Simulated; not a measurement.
# CH₇FOSi₂: one molecule under many settings

How do the results and run time of CH₇FOSi₂ respond when the settings are drawn wide?

Program: an electronic-structure code, Gaussian basis. Level of theory: the settings change from run to run. These are calculated values, not measurements.

## 1. The molecule

The geometry comes from an earlier relaxation with PBE0-D4 in a triple-zeta def2 set; it is a stationary point, not always the lowest conformer.

SMILES `C[SiH2][SiH](O)F`, 12 atoms, charge 0, spin multiplicity 1.

Atoms are counted from 1 here; the program's logs count them from 0.

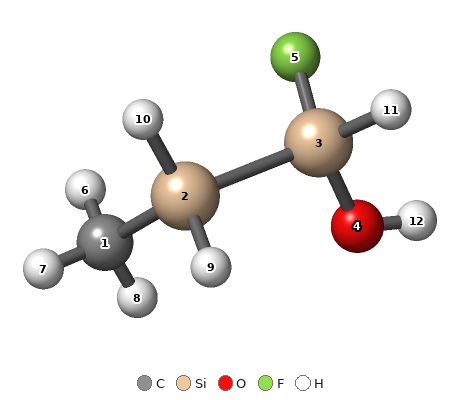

The geometry (carbon grey, silicon light orange, oxygen red, fluorine green, hydrogen white); atoms are numbered from 1 in the order of the file.

## 2. RPA/def2-TZVPP

This run has charge +1, multiplicity 2.

in.yaml reads:

```yaml
crystal:
  periodic: [false, false, false]
  atoms:
    - {symbol: C, position_ang: [-1.163803, 1.509804, -0.064669]}
    - {symbol: Si, position_ang: [0.437804, 0.817369, 0.620422]}
    - {symbol: Si, position_ang: [0.899429, -1.280249, -0.307844]}
    - {symbol: O, position_ang: [-0.442045, -2.195830, -0.080682]}
    - {symbol: F, position_ang: [1.179930, -1.119727, -1.881836]}
    - {symbol: H, position_ang: [-1.093022, 1.643044, -1.146108]}
    - {symbol: H, position_ang: [-1.393138, 2.477676, 0.386059]}
    - {symbol: H, position_ang: [-1.990893, 0.827472, 0.141122]}
    - {symbol: H, position_ang: [0.360669, 0.657055, 2.100105]}
    - {symbol: H, position_ang: [1.582397, 1.725221, 0.326287]}
    - {symbol: H, position_ang: [2.100066, -1.984281, 0.221736]}
    - {symbol: H, position_ang: [-0.400392, -3.132554, -0.280590]}
basis:
  gaussian: {orbitals: def2-TZVPP}
total_charge: 1
magnetization: {spin_polarized: true, initial_magnetization: 1}
hamiltonian: {xc: {name: HF}}
correlation: {method: rpa}
```

On the command line:

```sh
dft run in.yaml --threads 4 --pin off --events-out ev --progress --plain --max-ram 10444MiB
```

Output:

```text
Functional definition: HF
  name "HF"
  cite "Fock, Z. Phys. 61, 126 (1930) doi:10.1007/BF01340294"
  parent pbe
  exchange = exact_x
  correlation = 0
1612 factors; integrals over basis functions are off by at most 1.1e-3 eV
mean field evaluation 1: about -21597.0000 eV, gradient 4.8e1 eV
mean field evaluation 2: about -21597.0040 eV, gradient 4.8e1 eV
mean field evaluation 4: about -21605.7917 eV, gradient 3.7e0 eV
mean field evaluation 8: about -21605.9688 eV, gradient 2.6e-1 eV
mean field evaluation 16: about -21605.3580 eV, gradient 6.0e0 eV
mean field evaluation 32: about -21605.6227 eV, gradient 5.3e0 eV
mean field -21605.97239864 eV, -794.0048405959 hartree, gradient 1.8e-6 eV, S^2 0.765955; 4 other end points of the search recorded, 0 dependent functions left out
13 core orbitals not correlated: weight in the atoms' cores, before any rotation towards them, 1.000 or more for the frozen orbitals, at most 0.000 for the correlated occupied ones
reference -21605.97239864 eV, -794.0048405959 hartree; 16, 15 occupied and 246, 247 virtual orbitals, 1612 factors
Total energy: -21635.48245454 eV, -795.0893151476 hartree
```

Run time: 37 s. Hardware: 4 threads of Arm Neoverse N1, shared host; peak memory 0.81 GiB.

⟨S²⟩ 0.766.

## 3. PBE0/x2c-TZVPPall

Set apart from the defaults: charge +1, multiplicity 2, coordinates scaled by 0.96, D4 dispersion.

in.yaml reads:

```yaml
crystal:
  periodic: [false, false, false]
  atoms:
    - {symbol: C, position_ang: [-1.117251, 1.449412, -0.062083]}
    - {symbol: Si, position_ang: [0.420292, 0.784674, 0.595605]}
    - {symbol: Si, position_ang: [0.863452, -1.229039, -0.295531]}
    - {symbol: O, position_ang: [-0.424363, -2.107997, -0.077455]}
    - {symbol: F, position_ang: [1.132733, -1.074938, -1.806563]}
    - {symbol: H, position_ang: [-1.049302, 1.577322, -1.100263]}
    - {symbol: H, position_ang: [-1.337412, 2.378569, 0.370617]}
    - {symbol: H, position_ang: [-1.911257, 0.794373, 0.135477]}
    - {symbol: H, position_ang: [0.346242, 0.630773, 2.016100]}
    - {symbol: H, position_ang: [1.519101, 1.656212, 0.313235]}
    - {symbol: H, position_ang: [2.016063, -1.904910, 0.212866]}
    - {symbol: H, position_ang: [-0.384377, -3.007252, -0.269366]}
basis:
  gaussian: {orbitals: x2c-TZVPPall}
total_charge: 1
magnetization: {spin_polarized: true, initial_magnetization: 1}
hamiltonian: {xc: {name: PBE0}, dispersion: d4}
output: {forces: true}
```

Same command.

Output, cut to the lines that bear on the results:

```text
Functional definition: PBE0
  name "PBE0"
  cite "Adamo & Barone, J. Chem. Phys. 110, 6158 (1999) doi:10.1063/1.478522"
  cite "Perdew, Burke & Ernzerhof, Phys. Rev. Lett. 77, 3865 (1996) doi:10.1103/PhysRevLett.77.3865"
  parent pbe
[...]
1504 factors; their error is unknown
[...]
mean field -21690.82243270 eV, -797.1230218342 hartree, gradient 3.1e-5 eV, S^2 0.755175; 0 other end points of the search recorded, 0 dependent functions left out
[...]
reference -21690.82246491 eV, -797.1230230180 hartree; 29, 28 occupied and 246, 247 virtual orbitals, 1504 factors
Total energy: -21691.01763385 eV, -797.1301953441 hartree
Relativity: scalar
Atom 0 at    -1.117251     1.449412    -0.062083 Å, force     0.245561    -1.492627    -0.758791 eV/Å
Atom 1 at     0.420292     0.784674     0.595605 Å, force    -0.580554     3.548427     1.655704 eV/Å
Atom 2 at     0.863452    -1.229039    -0.295531 Å, force    -0.348833    -2.793033    -1.615226 eV/Å
Atom 3 at    -0.424363    -2.107997    -0.077455 Å, force    -0.552053     2.200408     1.009439 eV/Å
Atom 4 at     1.132733    -1.074938    -1.806563 Å, force     0.329439     0.804121    -1.063529 eV/Å
Atom 5 at    -1.049302     1.577322    -1.100263 Å, force    -0.018217     0.304634    -1.651002 eV/Å
Atom 6 at    -1.337412     2.378569     0.370617 Å, force     0.039952     1.638936     1.063698 eV/Å
Atom 7 at    -1.911257     0.794373     0.135477 Å, force    -1.380162    -0.918084     0.290069 eV/Å
Atom 8 at     0.346242     0.630773     2.016100 Å, force     0.106959    -0.847115     1.072107 eV/Å
Atom 9 at     1.519101     1.656212     0.313235 Å, force     1.222973     0.153315    -0.551085 eV/Å
Atom 10 at     2.016063    -1.904910     0.212866 Å, force     1.346635    -0.013192     1.016200 eV/Å
Atom 11 at    -0.384377    -3.007252    -0.269366 Å, force    -0.411701    -2.585788    -0.467585 eV/Å
Dipole moment:     0.059628     0.037643     0.398919 e Å
```

Run time: 16 s. Hardware: 4 threads of Arm Neoverse N1, shared host; peak memory 1 GiB.

Largest force 3.959 eV/Å, ⟨S²⟩ 0.755.

## 4. wB97/def2-SVP

Options: multiplicity 3, density fitting with cc-pVTZ-jkfit.

in.yaml reads:

```yaml
crystal:
  periodic: [false, false, false]
  atoms:
    - {symbol: C, position_ang: [-1.163803, 1.509804, -0.064669]}
    - {symbol: Si, position_ang: [0.437804, 0.817369, 0.620422]}
    - {symbol: Si, position_ang: [0.899429, -1.280249, -0.307844]}
    - {symbol: O, position_ang: [-0.442045, -2.195830, -0.080682]}
    - {symbol: F, position_ang: [1.179930, -1.119727, -1.881836]}
    - {symbol: H, position_ang: [-1.093022, 1.643044, -1.146108]}
    - {symbol: H, position_ang: [-1.393138, 2.477676, 0.386059]}
    - {symbol: H, position_ang: [-1.990893, 0.827472, 0.141122]}
    - {symbol: H, position_ang: [0.360669, 0.657055, 2.100105]}
    - {symbol: H, position_ang: [1.582397, 1.725221, 0.326287]}
    - {symbol: H, position_ang: [2.100066, -1.984281, 0.221736]}
    - {symbol: H, position_ang: [-0.400392, -3.132554, -0.280590]}
basis:
  gaussian: {orbitals: def2-SVP, fitting: {mean_field: cc-pVTZ-jkfit}}
magnetization: {spin_polarized: true, initial_magnetization: 2}
hamiltonian: {xc: {name: wB97}}
```

Same command.

Output, cut to the lines that bear on the results:

```text
Functional definition: wB97
  name "wB97"
  cite "Chai & Head-Gordon, J. Chem. Phys. 128, 084106 (2008) doi:10.1063/1.2834918"
  cite "Becke, J. Chem. Phys. 107, 8554 (1997) doi:10.1063/1.475007"
[...]
  # The coefficients of nought are those of the uniform gas.
[...]
      + integral(e_c_pw_opposite_spin*poly(b97_u_opposite, 1, cos1, cos2, cos3, cos4))
689 factors; integrals over basis functions are off by at most 1.2e-1 eV
689 factors; integrals over basis functions are off by at most 7.0e-7 eV
[...]
mean field -21655.69507486 eV, -795.8321152438 hartree, gradient 1.2e-5 eV, S^2 2.005397; 2 other end points of the search recorded, 0 dependent functions left out
reference -21655.69506619 eV, -795.8321149251 hartree; 30, 28 occupied and 83, 85 virtual orbitals, 689 factors
Total energy: -21655.69506619 eV, -795.8321149251 hartree
```

Wall time 18 s (4 threads of Arm Neoverse N1, shared host); peak memory 0.46 GiB.

⟨S²⟩ 2.005.

## 5. wPBEh/def2-mTZVP

This run has atoms shaken by 0.08 Å.

in.yaml reads:

```yaml
crystal:
  periodic: [false, false, false]
  atoms:
    - {symbol: C, position_ang: [-1.116107, 1.437228, -0.124844]}
    - {symbol: Si, position_ang: [0.515775, 0.769901, 0.593545]}
    - {symbol: Si, position_ang: [0.858773, -1.352111, -0.344643]}
    - {symbol: O, position_ang: [-0.359103, -2.248332, -0.147936]}
    - {symbol: F, position_ang: [1.186170, -1.193301, -1.837814]}
    - {symbol: H, position_ang: [-1.106651, 1.551318, -1.083396]}
    - {symbol: H, position_ang: [-1.529854, 2.463649, 0.477567]}
    - {symbol: H, position_ang: [-1.993607, 0.979887, 0.045770]}
    - {symbol: H, position_ang: [0.474262, 0.598753, 2.101788]}
    - {symbol: H, position_ang: [1.725116, 1.736311, 0.328945]}
    - {symbol: H, position_ang: [2.165714, -2.034793, 0.195938]}
    - {symbol: H, position_ang: [-0.412290, -3.333614, -0.164174]}
basis:
  gaussian: {orbitals: def2-mTZVP}
hamiltonian: {xc: {name: wPBEh}}
output: {forces: true}
```

Launched as before.

Output, cut to the lines that bear on the results:

```text
Functional definition: wPBEh
  name "wPBEh"
  cite "Heyd, Scuseria & Ernzerhof, J. Chem. Phys. 118, 8207 (2003) doi:10.1063/1.1564060"
  cite "Krukau, Vydrov, Izmaylov & Scuseria, J. Chem. Phys. 125, 224106 (2006) doi:10.1063/1.2404663"
  cite "Heyd & Scuseria, J. Chem. Phys. 120, 7274 (2004) doi:10.1063/1.1668634"
  cite "Ernzerhof & Perdew, J. Chem. Phys. 109, 3313 (1998) doi:10.1063/1.476928"
  cite "Perdew, Burke & Ernzerhof, Phys. Rev. Lett. 77, 3865 (1996) doi:10.1103/PhysRevLett.77.3865"
  parent pbe
[...]
1151 factors; integrals over basis functions are off by at most 1.4e-3 eV
150 factors; integrals over basis functions are off by at most 4.3e-7 eV
[...]
mean field -21662.35166322 eV, -796.0767403539 hartree, gradient 2.3e-5 eV, S^2 0.000000; 0 other end points of the search recorded, 0 dependent functions left out
[...]
Atom 2 at     0.858773    -1.352111    -0.344643 Å, force     4.927813     1.779010     2.597912 eV/Å
Atom 3 at    -0.359103    -2.248332    -0.147936 Å, force    -4.604717    -7.188465     0.792785 eV/Å
Atom 4 at     1.186170    -1.193301    -1.837814 Å, force     0.520347     0.450848    -3.226873 eV/Å
Atom 5 at    -1.106651     1.551318    -1.083396 Å, force     0.491027     1.383873    -6.011835 eV/Å
Atom 6 at    -1.529854     2.463649     0.477567 Å, force     1.844741    -2.010453    -1.936644 eV/Å
Atom 7 at    -1.993607     0.979887     0.045770 Å, force    -2.773983    -3.046953     0.934039 eV/Å
Atom 8 at     0.474262     0.598753     2.101788 Å, force    -0.100197     0.090581    -0.452379 eV/Å
Atom 9 at     1.725116     1.736311     0.328945 Å, force    -0.980185    -0.757729     0.042366 eV/Å
Atom 10 at     2.165714    -2.034793     0.195938 Å, force    -0.940026     0.433407    -0.183453 eV/Å
Atom 11 at    -0.412290    -3.333614    -0.164174 Å, force     0.428379     4.563621     0.000346 eV/Å
Dipole moment:    -0.305083    -0.289335     0.134848 e Å
```

It took 3.6 s on 4 threads of Arm Neoverse N1, shared host; peak memory 0.29 GiB.

Largest force 8.574 eV/Å, dipole 2.12 D.

[end of part 1 of 2]
